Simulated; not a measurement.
# Monolayer MoSe2: simulated STM

The task: relax monolayer MoSe2 and compute the vacuum tail of its states by energy, as an STM tip samples it.

Computed with an electronic-structure code (DFT PBE+D3(BJ), scalar-relativistic, plane waves, PAW, unless a step's input says otherwise).

## (1) The starting structure

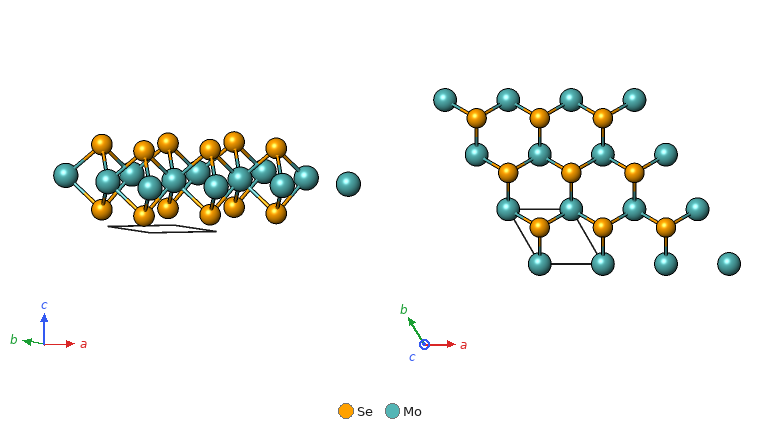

The starting structure, seen from the side (left, normal up) and from above (right) (selenium orange, molybdenum teal; 3×3 surface cells (two deep in side views), with atoms on the cell's edges repeated; the outline under the slab is one cell, and the vacuum is left out).

Structure file:

```
Se Mo
1.0
     3.29200    0.00000    0.00000
    -1.64600    2.85096    0.00000
     0.00000    0.00000   20.22554
Se Mo
2 1
Direct
  0.33333 0.66667 0.42026
  0.33333 0.66667 0.57974
  0.00000 0.00000 0.50016
```

Free-standing sheet.

## (2) Relaxing the sheet and its cell in the plane

File input.yaml:

```yaml
crystal:
  lattice:
    - [3.29200189, 0.0, 0.0]
    - [-1.64600095, 2.85095727, 0.0]
    - [0.0, 0.0, 20.2255360312]
  atoms:
    - { symbol: Se, position: [0.33333333, 0.66666667, 0.4202608023] }
    - { symbol: Mo, position: [0.0, 0.0, 0.5001597986], spin: 1.0 }
    - { symbol: Se, position: [0.33333333, 0.66666667, 0.5797391977] }
basis:
  ecutwfc: 420
  fft_grid_basis: typed
kpoints:
  mp_grid: { grid: [12, 12, 1] }
hamiltonian:
  xc: pbe
  dispersion: d3bj
scf:
  occupations: { method: gaussian, width: 0.05 }
output:
  forces: true
  eigenvalues: true
  populations: true
  stress: true
efield:
  axis: 3
  dipole_correction: true
  ramp_width: 0.04
magnetization:
  spin_polarized: true
relax:
  adjacent_minimum: "off"
  f_tol: 0.02
  max_steps: 60
  cell: { fix: [c, alpha, beta], stress_tol: 0.05 }
```

On the command line:

```sh
> dft run input.yaml --threads 1 --pin off --max-ram 2211MiB --backend cpu --events-out ev --progress --plain --runs-dir out
```

Standard output:

```text
Warning: RAYON_NUM_THREADS=1 ignored (pool sized by the plan → 1); use --threads N
Engine: dft, aarch64-unknown-linux-gnu
Pseudopotentials: kind: paw
Pseudopotential: Se, paw, valence charge 16, recommended cutoff 420 eV (normal), Se.paw
Pseudopotential: Mo, paw, valence charge 14, recommended cutoff 420 eV (normal), Mo.paw
Functional definition: PBE
  parameter kappa = 0.804
  parameter beta = 0.06672455060314922
  exchange = pbe_x(kappa = kappa, mu = beta*pi^2/3)
  correlation = pbe_c(beta = beta)
Crystal: 3 atoms, lattice volume = 189.824 Å³
Basis set: ecut = 420 eV, 3811 PW (Γ), exchange–correlation on 48×48×288 points (8 copies of the dense FFT grid, shifted against one another)
Bands: 29, of which v1, the nominal top of the filled ones, is band 23 counted from 1 (22 counted from 0)
Symmetry: 6 space group operations
k-points: 19 of 144 (time reversal used)
Non-local potential: Se, projectors of the file, l = 0: 2, l = 1: 2, l = 2: 3, l = 3: 1
Non-local potential: Mo, projectors of the file, l = 0: 3, l = 1: 2, l = 2: 2, l = 3: 1
PAW form: soft (Blöchl's): semilocal exchange-correlation on the pseudo side does not see the compensation charge
PAW one-centre angular grid: Se, 590 points (default); XC on 64 Gauss nodes
PAW one-centre angular grid: Mo, 590 points (default); XC on 64 Gauss nodes
Initial density: superposition of atomic densities (neutral atoms: chi_scale 0, normalization atom)
Starting moments: Σ|m| = 1 μB on 1 of 3 sites
Initial wavefunctions: pseudopotential atomic-orbital guess
Functional: x = pbe(κ = 0.804, μ = 0.2195149727645171), c = pbe(β = 0.06672455060314922)
SCF iter   1: F=—  HF=-15897.971467 eV  |F-HF|=—  |Δ(HF+E_count)|=         —  Δρ=2.21e-2 (↑2.21e-2 ↓1.40e-2)  dr2=2.71e0  dr2_m=1.15e-1  M=0.000 μB ∫|m|=0.545 μB  β_m=0.30  ethr=3.10e-3  p=0.000 e·Å  D=1.15e-7 V/Å  ΔV_dip=-0.00 eV  dr2_dipole=5.70e-6  V_vac-E_F(+/−)=5.56/5.56 eV  ⟨swp⟩=9.4  Hψ=5563  notcnv=0
Mixer restart at iter 1: flushing history
efield: sawtooth ramp at fractional position 0.9800 (placed from the atoms, in the widest stretch of the axis that holds none; the zero of the levels goes with the place), width 0.0400; the density the first Hamiltonian is built on has a dipole p = 0.000 e·Å; the dipole correction subtracts the counter field D = 1.15e-7 V/Å, which shifts the + side's vacuum level by -0.00 eV against the − side's; the planar-averaged density in the ramp window peaks in size at 1.4e-5 e/Å³
preconditioner: auto → none  [insulator: Δε(μ)=0.576 eV  Ē_g=9.697 eV  σ=0.050 eV  W_gap=1.00  n_scr=12 (ndim 8)  ℏωp=11.4 eV  f_vac=0.662  D(μ)=0.00/eV (n_scr^D=0)  ε∞_Penn≈2.4]
SCF iter   2: F=—  HF=-15897.180996 eV  |F-HF|=—  |Δ(HF+E_count)|=   7.90e-1  Δρ=9.86e-3 (↑9.86e-3 ↓8.27e-3)  dr2=4.14e-1  dr2_m=5.88e-2  M=0.000 μB ∫|m|=0.490 μB  β_m=0.30  ethr=3.10e-3  p=-0.001 e·Å  D=-9.88e-4 V/Å  ΔV_dip=0.02 eV  dr2_dipole=1.58e-5  V_vac-E_F(+/−)=5.47/5.45 eV  ⟨swp⟩=2.6  Hψ=2071  notcnv=0  defer=68  κ⁻¹=1.0e0(r=1)
SCF iter   3: F=—  HF=-15897.127373 eV  |F-HF|=—  |Δ(HF+E_count)|=   5.36e-2  Δρ=7.28e-3 (↑7.28e-3 ↓5.17e-3)  dr2=1.05e-1  dr2_m=3.25e-2  M=0.000 μB ∫|m|=0.410 μB  β_m=0.30  ethr=9.00e-4  p=0.001 e·Å  D=8.36e-4 V/Å  ΔV_dip=-0.02 eV  dr2_dipole=9.48e-5  V_vac-E_F(+/−)=4.75/4.76 eV  ⟨swp⟩=2.5  Hψ=1566  notcnv=0  defer=70  κ⁻¹=1.5e-1(r=2)
SCF iter   4: F=—  HF=-15897.208074 eV  |F-HF|=—  |Δ(HF+E_count)|=         —  Δρ=5.34e-3 (↑5.10e-3 ↓5.34e-3)  dr2=2.67e-2  dr2_m=3.61e-2  M=0.000 μB ∫|m|=0.118 μB  β_m=0.30  ethr=2.29e-4  p=-0.004 e·Å  D=-3.45e-3 V/Å  ΔV_dip=0.07 eV  dr2_dipole=5.97e-4  V_vac-E_F(+/−)=4.77/4.70 eV  ⟨swp⟩=2.1  Hψ=1648  notcnv=0  defer=70  κ⁻¹=1.5e-1(r=2)
SCF iter   5: F=—  HF=-15897.201929 eV  |F-HF|=—  |Δ(HF+E_count)|=   6.15e-3  Δρ=3.62e-3 (↑3.42e-3 ↓3.62e-3)  dr2=1.79e-2  dr2_m=1.74e-2  M=0.000 μB ∫|m|=0.093 μB  β_m=0.30  ethr=5.81e-5  p=0.006 e·Å  D=6.10e-3 V/Å  ΔV_dip=-0.12 eV  dr2_dipole=2.70e-3  V_vac-E_F(+/−)=4.65/4.77 eV  ⟨swp⟩=2.0  Hψ=1464  notcnv=0  defer=70  κ⁻¹=1.6e-2(r=3)
SCF iter   6: F=—  HF=-15897.202299 eV  |F-HF|=—  |Δ(HF+E_count)|=   3.70e-4  Δρ=2.76e-3 (↑2.65e-3 ↓2.76e-3)  dr2=3.28e-2  dr2_m=1.03e-2  M=0.000 μB ∫|m|=0.076 μB  β_m=0.30  ethr=3.89e-5  p=-0.012 e·Å  D=-1.18e-2 V/Å  ΔV_dip=0.24 eV  dr2_dipole=8.36e-3  V_vac-E_F(+/−)=4.82/4.58 eV  ⟨swp⟩=2.1  Hψ=1469  notcnv=0  defer=70  κ⁻¹=4.2e-3(r=4)
SCF iter   7: F=—  HF=-15897.197688 eV  |F-HF|=—  |Δ(HF+E_count)|=   4.61e-3  Δρ=6.40e-4 (↑6.28e-4 ↓6.40e-4)  dr2=2.70e-4  dr2_m=5.85e-4  M=0.000 μB ∫|m|=0.031 μB  β_m=0.30  ethr=3.89e-5  p=-0.000 e·Å  D=-2.96e-4 V/Å  ΔV_dip=0.01 eV  dr2_dipole=8.77e-7  V_vac-E_F(+/−)=4.69/4.68 eV  ⟨swp⟩=2.1  Hψ=1522  notcnv=0  defer=70  κ⁻¹=1.9e-5(r=5)
SCF iter   8: F=—  HF=-15897.197985 eV  |F-HF|=—  |Δ(HF+E_count)|=   2.97e-4  Δρ=1.07e-4 (↑1.07e-4 ↓9.96e-5)  dr2=9.43e-5  dr2_m=7.09e-6  M=0.000 μB ∫|m|=0.003 μB  β_m=0.30  ethr=5.86e-7  p=-0.001 e·Å  D=-6.15e-4 V/Å  ΔV_dip=0.01 eV  dr2_dipole=3.59e-6  V_vac-E_F(+/−)=4.71/4.69 eV  ⟨swp⟩=3.0  Hψ=2275  notcnv=0  defer=70  κ⁻¹=1.6e-6(r=6)
SCF iter   9: F=—  HF=-15897.197948 eV  |F-HF|=—  |Δ(HF+E_count)|=   3.75e-5  Δρ=7.40e-5 (↑7.40e-5 ↓6.03e-5)  dr2=1.20e-5  dr2_m=5.00e-6  M=0.000 μB ∫|m|=0.004 μB  β_m=0.30  ethr=2.05e-7  p=-0.000 e·Å  D=-3.14e-4 V/Å  ΔV_dip=0.01 eV  dr2_dipole=2.08e-7  V_vac-E_F(+/−)=4.70/4.69 eV  ⟨swp⟩=2.0  Hψ=1933  notcnv=0  defer=70  κ⁻¹=1.0e-6(r=7)
SCF iter  10: F=—  HF=-15897.197955 eV  |F-HF|=—  |Δ(HF+E_count)|=   7.30e-6  Δρ=2.14e-5 (↑1.75e-5 ↓2.14e-5)  dr2=1.60e-6  dr2_m=3.54e-7  M=0.000 μB ∫|m|=0.001 μB  β_m=0.30  ethr=2.61e-8  p=-0.000 e·Å  D=-3.99e-4 V/Å  ΔV_dip=0.01 eV  dr2_dipole=6.07e-9  V_vac-E_F(+/−)=4.70/4.69 eV  ⟨swp⟩=2.1  Hψ=1959  notcnv=0  defer=70  κ⁻¹=1.2e-7(r=8)
SCF iter  11: F=—  HF=-15897.197955 eV  |F-HF|=—  |Δ(HF+E_count)|=   2.09e-7  Δρ=1.25e-5 (↑4.45e-6 ↓1.25e-5)  dr2=6.88e-7  dr2_m=8.27e-8  M=0.000 μB ∫|m|=0.000 μB  β_m=0.30  ethr=3.48e-9  p=-0.000 e·Å  D=-4.06e-4 V/Å  ΔV_dip=0.01 eV  dr2_dipole=4.45e-15  V_vac-E_F(+/−)=4.70/4.69 eV  ⟨swp⟩=2.9  Hψ=2160  notcnv=0  defer=70  κ⁻¹=2.0e-6(r=8)
SCF iter  12: F=—  HF=-15897.197955 eV  |F-HF|=—  |Δ(HF+E_count)|=   6.09e-8  Δρ=3.39e-6 (↑3.39e-6 ↓3.25e-6)  dr2=1.85e-8  dr2_m=1.08e-8  M=0.000 μB ∫|m|=0.000 μB  β_m=0.30  ethr=1.50e-9  p=-0.000 e·Å  D=-4.03e-4 V/Å  ΔV_dip=0.01 eV  dr2_dipole=5.68e-13  V_vac-E_F(+/−)=4.70/4.69 eV  ⟨swp⟩=2.0  Hψ=1340  notcnv=0  defer=70  κ⁻¹=4.3e-8(r=8)
SCF iter  13: F=—  HF=-15897.197955 eV  |F-HF|=—  |Δ(HF+E_count)|=   4.72e-8  Δρ=8.47e-7 (↑6.30e-7 ↓8.47e-7)  dr2=9.59e-10  dr2_m=7.11e-10  M=0.000 μB ∫|m|=0.000 μB  β_m=0.30  ethr=4.03e-11  p=-0.000 e·Å  D=-4.00e-4 V/Å  ΔV_dip=0.01 eV  dr2_dipole=9.17e-12  V_vac-E_F(+/−)=4.70/4.69 eV  ⟨swp⟩=2.8  Hψ=2144  notcnv=0  defer=70  κ⁻¹=2.8e-9(r=8)
SCF iter  14: F=—  HF=-15897.197955 eV  |F-HF|=—  |Δ(HF+E_count)|=   1.67e-9  Δρ=3.27e-7 (↑3.27e-7 ↓2.69e-7)  dr2=2.41e-10  dr2_m=7.69e-11  M=0.000 μB ∫|m|=0.000 μB  β_m=0.30  ethr=2.09e-12  p=-0.000 e·Å  D=-4.01e-4 V/Å  ΔV_dip=0.01 eV  dr2_dipole=2.00e-12  V_vac-E_F(+/−)=4.70/4.69 eV  ⟨swp⟩=2.6  Hψ=2135  notcnv=0  defer=70  κ⁻¹=1.2e-8(r=8)
SCF iter  15: F=—  HF=-15897.197955 eV  |F-HF|=—  |Δ(HF+E_count)|=  2.73e-11  Δρ=2.18e-7 (↑2.13e-7 ↓2.18e-7)  dr2=4.24e-11  dr2_m=6.20e-11  M=0.000 μB ∫|m|=0.000 μB  β_m=0.30  ethr=1.00e-12  p=-0.000 e·Å  D=-4.01e-4 V/Å  ΔV_dip=0.01 eV  dr2_dipole=5.74e-15  V_vac-E_F(+/−)=4.70/4.69 eV  ⟨swp⟩=8.8  Hψ=3856  notcnv=0  κ⁻¹=2.9e-8(r=8)
SCF iter  16: F=-15897.197955 eV  HF=-15897.197955 eV  |F-HF|=4.91e-11  |Δ(HF+E_count)|=  2.07e-10  Δρ=9.08e-8 (↑8.93e-8 ↓9.08e-8)  dr2=8.62e-11  dr2_m=6.17e-12  M=0.000 μB ∫|m|=0.000 μB  ethr=1.00e-12  p=-0.000 e·Å  D=-4.01e-4 V/Å  ΔV_dip=0.01 eV  dr2_dipole=2.31e-12  V_vac-E_F(+/−)=4.70/4.69 eV  ⟨swp⟩=2.2  Hψ=2187  notcnv=0
WARN: the starting moments were not kept: the SCF closed with an absolute magnetisation of 3.1e-6 μB, where they sum to 1 μB in size (1 site). That is at most 0.1 of that sum. Measured as dr2_m measures the in/out step, that magnetisation stands 1.0e-12 eV from none, at or under the dr2_threshold of 1.0e-7 eV: it is no larger than a step whose dr2_m would equal this threshold. The system may hold no moment; this SCF shows only that its start led to no more than that. To try another start: raise the starting moments (crystal.atoms[].spin, magnetization.per_species, magnetization.initial_magnetization, or on a non-collinear deck that types none of these the spinor_matrix: blocks that start its atoms; where the total moment is fixed, keep their sum and leave initial_magnetization as it is; typed ones take the place of any that the run laid by itself, positive ones on a crystal's lanthanoids without a Hubbard term where scf.initial_density.shell_occupations: [] is typed) or, if the notice of its spin-set hold's release reads "site moments contracting" or "site moments show no strong build", lengthen the hold (scf.mixing.spin_hold: { on: { confirm: 4 } }). Each may lead to a state that holds a moment. A second SCF, from the converged charge density, with the starting moments and any scf.initial_density.shell_occupations laid on it anew, would have followed, and was not run: the deck does not ask for one (magnetization.retry_lost_moments is false, the default). To let it run, set magnetization.retry_lost_moments: true and run the deck again, where that key's refused combinations let it; where memory then withholds it, that run's warning says so.
SCF 1 converged in 16 iterations: F = -15897.197955 eV  dr2 = 8.62e-11
relax step   1: F+E_penalty+E_count = -15897.19795531 eV  Δ(F+E_penalty+E_count) = +0.000e0 eV  max|allowed force component| = 1.096e0 eV/Å  Δτ_max = 0.0000 Å  P = +1.504 GPa  Ω = 189.824 Å³  fix = [c, alpha, beta]  reactions: c +2.842 GPa  (16 SCF iters, dr2 threshold 1.00e-7 eV, accepted)
[... 22 lines left out ...]
relax step   2: F+E_penalty+E_count = -15897.17215993 eV  Δ(F+E_penalty+E_count) = +2.580e-2 eV  max|allowed force component| = 1.036e0 eV/Å  Δτ_max = 0.1478 Å  P = -1.064 GPa  Ω = 183.503 Å³  energy of the carried Pulay correction = +2.862e-4 eV  fix = [c, alpha, beta]  (12 SCF iters, dr2 threshold 3.00e-7 eV, rejected (line search))
[... 21 lines left out ...]
relax step   3: F+E_penalty+E_count = -15897.25838344 eV  Δ(F+E_penalty+E_count) = -6.043e-2 eV  max|allowed force component| = 8.399e-2 eV/Å  Δτ_max = 0.0688 Å  P = -0.124 GPa  Ω = 188.603 Å³  energy of the carried Pulay correction = +5.450e-5 eV  fix = [c, alpha, beta]  reactions: c -0.243 GPa  (14 SCF iters, accepted)
[... 15 lines left out ...]
relax step   4: F+E_penalty+E_count = -15897.25880339 eV  Δ(F+E_penalty+E_count) = -4.199e-4 eV  max|allowed force component| = 6.627e-3 eV/Å  Δτ_max = 0.0050 Å  P = -0.013 GPa  Ω = 188.702 Å³  energy of the carried Pulay correction = +5.009e-5 eV  fix = [c, alpha, beta]  reactions: c -0.024 GPa  (8 SCF iters, dr2 threshold 3.00e-7 eV, accepted)
[... 16 lines left out ...]
relax step   5: F+E_penalty+E_count = -15897.25875814 eV  Δ(F+E_penalty+E_count) = +4.525e-5 eV  max|allowed force component| = 6.520e-3 eV/Å  Δτ_max = 0.0000 Å  P = -0.013 GPa  Ω = 188.702 Å³  fix = [c, alpha, beta]  reactions: c -0.024 GPa  stress off target by 7.05e-3 GPa on what of the cell is left free  SCF on the basis re-selected at this cell (its energy is not comparable with the rows above)  (9 SCF iters)
basis re-selected at this cell: Δ(F+E_penalty+E_count) = +4.525e-5 eV, ΔP = +0.000 GPa vs the last step (what re-selecting the basis moved, of the pressure what is left beyond the Pulay correction that the steps carried, after the strain that the cell walked since its last selection, with what the two solves' SCF thresholds leave and, on support functions, any second-order correction that the steps lacked; it is no measure of the basis error at this ecutwfc). This SCF's stress stands 7.05e-3 GPa from its target on what of the cell is left free (relax.cell.stress_tol is 5.00e-2 GPa) and its largest allowed force component is 6.52e-3 eV/Å (relax.f_tol is 2.00e-2 eV/Å): within both
SCF converged after 9 iterations
Stability not checked: this state was not tested for a lower state beside it, because the mixer in use, unlike msr1, does not test its closes by its own steps (another_mixer; see scf.mixing.algorithm and scf.lower_state_search)
Magnetization: 0.0000 μB (23.0000 up, 23.0000 down)
Absolute magnetization: 0.0000 μB (∫|ρ↑−ρ↓|, with the PAW one-centre terms)
Spin contamination: 0.0000 ħ² per cell (⟨S²⟩ above its minimum at these occupations)
Per-site moments (μB) at R_I (Å): [(-1.0156501603653267e-8, 1.0434026297920045), (2.3230833659138574e-8, 1.0433944769123924), (-9.901126313777761e-9, 1.0433944769123924)]
Free energy (F): -15897.258758 eV
Harris-Foulkes:  -15897.258758 eV  (|F-HF|=2.91e-11)
Internal energy: -15897.258758 eV  (E = F + TS)
E sigma→0 (E₀):  -15897.258758 eV
Fermi energy:    1.063745 eV
Dipole field:    D = -0.000001 V/Å  (p = -0.000001 e·Å, saw-weighted, corrected)
Work function:   Φ+ = 4.4988 eV   Φ− = 4.4988 eV
Levels:          The Fermi level and band energies are counted from a zero that moves with the ramp; work functions are not
--- Per-component energies (eV) ---
  E_band       = -1354.702224
  E_kinetic    = 679.426655
  E_local      = -43954.993530  (includes V_loc(G=0)·N_el)
  E_nonlocal   = -1047.978603
  E_hartree    = 21550.915364
  E_xc         = -392.750790
  E_vxc        = -426.509066  (∫ρ·V_xc dr)
  E_paw        = -7024.142429  (= ΣΔE_a)
  E_vpaw       = 293.523040  (= ΣTr[D̂ρ^β])
  E_aug_tail   = -0.001141  (compensation charges beyond the density's cutoff)
  E_efield     = 0.000000  (sawtooth field / dipole correction)
  E_vefield    = 0.000000  (∫n·V_field dr)
  E_ewald      = 14293.309019
  E_disp       = -1.043304  (pairwise vdW)
  E_smearing   = -0.000000  (= −TS)
  E_closure    = -0.000000  (closes the sum)
  Σ components = -15897.258758   (vs F -15897.258758, Δ=0.00e0)
--- Forces (eV/Å), atoms counted from 1 ---
  atom   1  Se     0.00000000    -0.00000000     0.00651980
  atom   2  Mo    -0.00000000     0.00000000    -0.00040063
  atom   3  Se     0.00000000    -0.00000000    -0.00611916
  max |Σ_I F_I| component: 8.44e-10 eV/Å
--- Stress (GPa, compression-positive) ---
       -0.007048       0.000000       0.000000
        0.000000      -0.007048      -0.000000
        0.000000      -0.000000      -0.023906
  P = ⅓ Tr σ = -0.0127 GPa (-0.127 kbar)
--- Band table (eV; the first three rows and the last of 38) ---
  k-point 0 ↑: bands = ["-60.5287", "-47.1064", "-47.1064", "-47.1060", "-47.1060", "-47.0649", "-47.0649", "-47.0640", "-47.0640", "-47.0491", "-47.0471", "-34.6928", "-34.4926", "-34.4926", "-14.0027", "-13.0047", "-5.1931", "-1.8120", "-1.8120", "-1.6598", "-0.8160", "-0.8160", "-0.0782", "3.2076", "3.2076", "3.4344", "3.4344", "4.9097", "5.2283"]
[... 3 lines left out ...]
--- Relaxed structure (4 steps of the walk, 3 accepted, 1 SCFs on fresh bases) ---
  F+E_penalty+E_count = -15897.25875814 eV   max|allowed force component| = 6.520e-3 eV/Å   (the final SCF, on the basis selected at the relaxed cell)
  cell:  # Å, volume = 188.7019 Å³
    - [3.28225844004633, 2.8782073120404283e-9, 6.43722952132249e-86]
    - [-1.6411292225157657, 2.8425191894269006, -1.2874539776615383e-85]
    - [3.954931439364528e-85, -6.850199454630474e-85, 20.2255360312]
  atoms:
    - { symbol: Se, position: [0.33333333333333354, 0.6666666666666669, 0.4172159059832467] }
    - { symbol: Mo, position: [3.700743442987435e-17, 3.2943717302124357e-17, 0.5000537579756904] }
    - { symbol: Se, position: [0.33333333333333354, 0.6666666666666669, 0.5828901346410631] }
--- Löwdin populations: 3 sites ---
  site symbol       q [e]    m [muB]
     0     Se     16.0347    -0.0000
     1     Mo     13.7585     0.0000
     2     Se     16.0347    -0.0000
  spilling = 0.003743 (of n_electrons = 46.000000)
```

Wall time 2.3 min (1 thread of Arm Neoverse V1, shared host); peak memory 0.51 GiB.

Step by step:

```
step  energy from step 1 (eV/cell)  largest force component (eV/Å)
   1                        0.0000                          1.0958
   2                        0.0258                          1.0359
   3                       -0.0604                          0.0840
   4                       -0.0608                          0.0066
   5                       -0.0608                          0.0065
```

Step 1 is the start. Step 5 repeats the geometry before it on a plane-wave basis chosen anew for that cell, so its energy need not be comparable with the rows above. Step 2 was tried and not accepted.

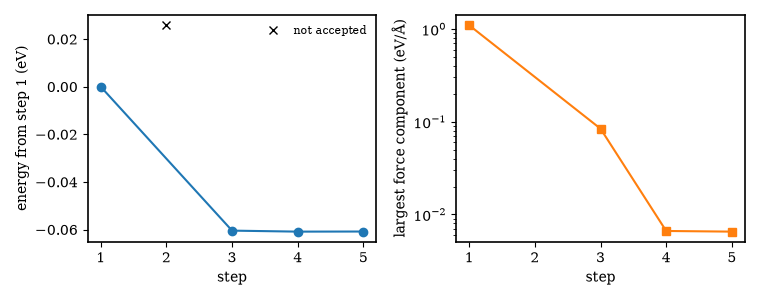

Energy and largest force along the relaxation.

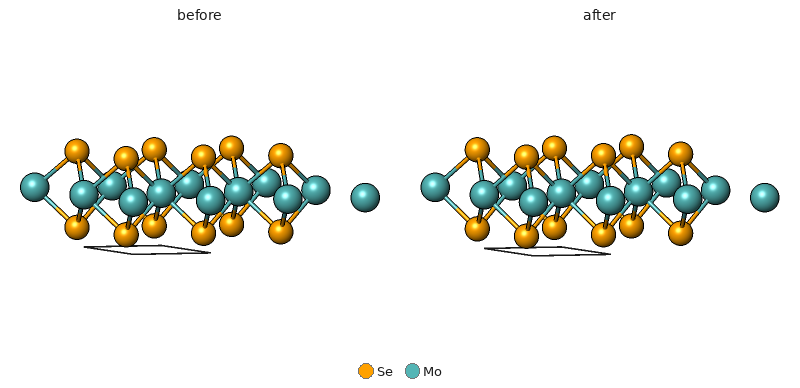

Before and after, at one scale. The change is too small to see at this scale.

|  | before | after | change |
| --- | --- | --- | --- |
| a (Å) | 3.292 | 3.282 | -0.3 % |
| b (Å) | 3.292 | 3.282 | -0.3 % |
| γ (°) | 120.00 | 120.00 | -0.0 % |
| thickness between outer atoms (Å) | 3.226 | 3.351 | +3.9 % |

A dipole layer in the vacuum cancels the field that periodic copies would set up if the slab's two faces differ.

This gives gap on the mesh 1.56 eV.

## (3) The cell for the images

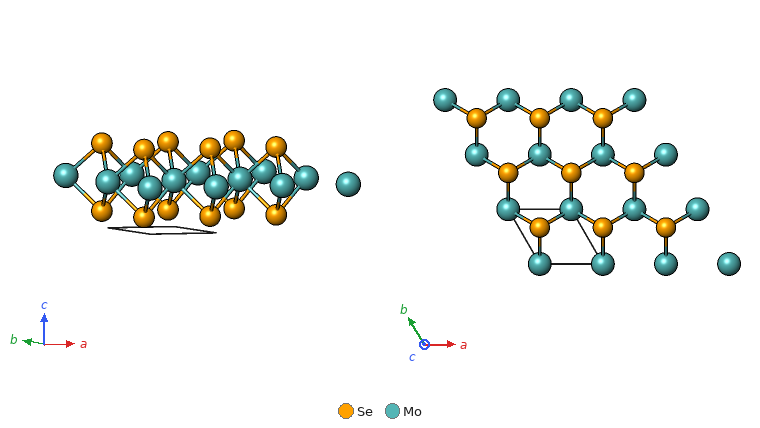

Clean surface before relaxation, seen from the side (left, normal up) and from above (right); selenium orange, molybdenum teal. 3×3 surface cells are drawn (two deep in side views), with atoms on the cell's edges repeated; the outline under the slab is one cell, and the vacuum is left out.

(Part 1 of 2 ends here.)
